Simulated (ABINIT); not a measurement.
# Mo: vibrational entropy S against temperature, fitted and tested on a withheld row

System: Mo, 1 Mo in the cell, space group Im-3m. Cell as run: a = 2.696, b = 2.696, c = 2.696 Å, angles 109.5, 109.5, 109.5°, 1 atoms. From the study “Mo (Im-3m): electron-phonon coupling”.

Method: DFT LDA, scalar-relativistic, plane waves, PseudoDojo norm-conserving pseudopotentials (ABINIT 10.8.3). Settings shared by all rows: cutoff 36 Ha, 12×12×12 k-mesh, nonlocal form Legendre, Gaussian occupations, smearing width 0.01 Ha, 4×4×4 q-mesh, DOS mesh 20×20×20. The base run prints -0.61 GPa, mostly the error of a finite basis; the relaxation, with a smoothed and higher cutoff, had brought the cell to rest. These are harmonic frequencies at zero temperature: anharmonic shifts and linewidths and thermal expansion are left out.

Harmonic thermodynamic functions per atom, summed over the density of states scaled to three modes an atom; melting is ignored.

The table, with one value held back:

```csv
temperature (K),vibrational entropy S (J/mol-atom/K)
0,0.00
50,1.07
100,6.67
200,18.85
300,27.83
400,?
500,39.96
600,44.40
700,48.18
800,51.46
900,54.37
1000,56.98
```

**Question.** Choose a law, fit it, and give the withheld vibrational entropy S (temperature = 400 K).

**Law.** At high temperature the harmonic entropy is S = 3R [ln(T/θ₀) + 1] + b/T², with kθ₀ the geometric mean of ħω, so S − 3R ln T is a straight line in 1/T² (3R = 24.943 J/(mol K), T in K). Only rows from 300 K up are used. In symbols, S − 3R ln T = c0 + c1 (10⁴/T²), with vibrational entropy S in J/mol-atom/K.

**Fit.** Least squares on 7 rows: the means are 0.0338953 for 10⁴/T² and -115.112 for S − 3R ln T; the sums about the means are Sxx = 0.00758787 and Sxy = 0.0661645. So c1 = Sxy/Sxx = 8.7198 and c0 = -115.112 − c1 × 0.0338953 = -115.408.

```csv
temperature (K),10⁴/T²,S − 3R ln T,computed,fit,computed − fit
300,0.11111,-114.4417,27.83,27.833,-0.003
500,0.04,-115.0535,39.96,39.954,0.006
600,0.027778,-115.1612,44.40,44.395,0.005
700,0.020408,-115.2262,48.18,48.176,0.004
800,0.015625,-115.2769,51.46,51.465,-0.005
900,0.012346,-115.3049,54.37,54.375,-0.005
1000,0.01,-115.3229,56.98,56.982,-0.002
```

The intercept is 3R (1 − ln θ₀), so θ₀ = exp(1 − c0/3R) = 278 K, or 193 cm⁻¹.

**Prediction.** At temperature = 400 K, 10⁴/T² = 0.0625, the fit gives S − 3R ln T = -114.8630, so the law predicts 34.584 J/mol-atom/K. The computed value is 34.58 J/mol-atom/K, within one unit of its last digit of the prediction. The row lies between fitted rows, so this is an interpolation.

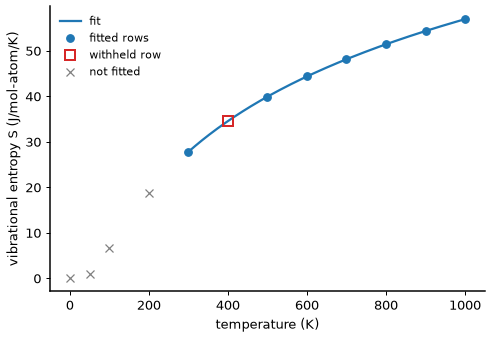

The rows, the fitted law and the withheld row.

Wall times in the study that this comes from, which may hold more runs than are used here (ABINIT, LDA, Mo, 1 atom, k-mesh 12×12×12, cutoff 36 Ha), on shared hosts:

| run | q-mesh | hardware | wall time |
| --- | --- | --- | --- |
| single point | – | 8 MPI ranks of Intel Xeon 6975P-C (Granite Rapids) | 4.8 s |
| phonons by linear response | 4×4×4 | 8 MPI ranks of Intel Xeon 6975P-C (Granite Rapids) | 8.6 min |
| phonon density of states | 4×4×4 | 1 thread of Intel Xeon 6975P-C (Granite Rapids) | 0.84 s |

Each time is that of one step. Some steps read the files of earlier runs, which need not all be listed here.

[Host names and launcher messages were left out of these logs when they were recorded.]

[Logs are printed without paths, hosts, clocks, repeated set-up lines and the standing remarks that a program may print on its own settings, such as how far it seeks lower states.]

[Hosts, paths, dates, database ids (printed as entryN), source tags and the programs' standing remarks are cut or masked in the printed files.]
